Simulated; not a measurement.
# NbSi₂ seen along its three axes

NbSi₂, hexagonal, space group P6₄22 (No. 181), with a = 4.795 Å and c = 6.580 Å. Cell and atoms were relaxed with r²SCAN.

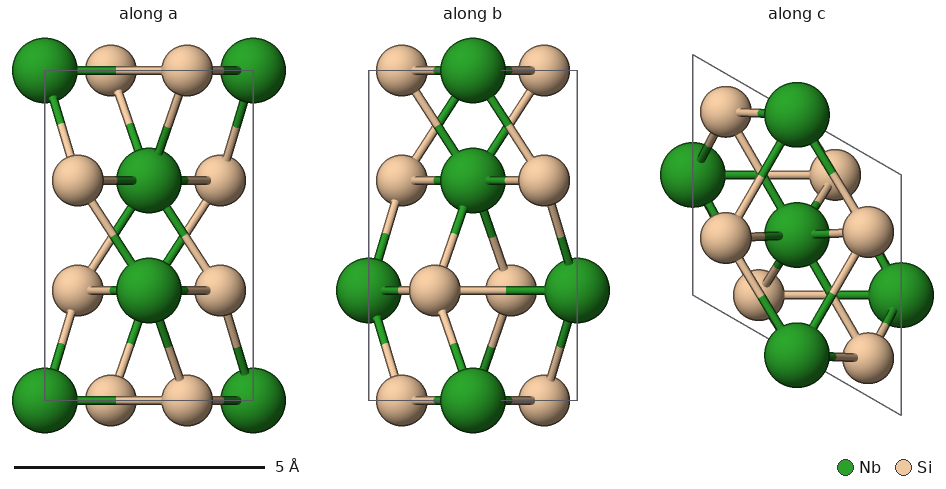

Down c the outline of the cell is a rhombus with angles of 60° and 120°, 4.80 Å on a side. The other two views show the cell's height c = 6.58 Å.

Atoms that lie behind one another merge in such a view: the 15 balls drawn show at 14 places down a, 13 places down b and 11 places down c.

Whether NbSi₂ takes this structure at room conditions isn't tested here.

The run (cell relaxation, r2SCAN, NbSi2, 9 atoms, k-mesh 9×9×6, cutoff 500 eV) took 5.1 min on 1 thread of Arm Neoverse N1, shared host.
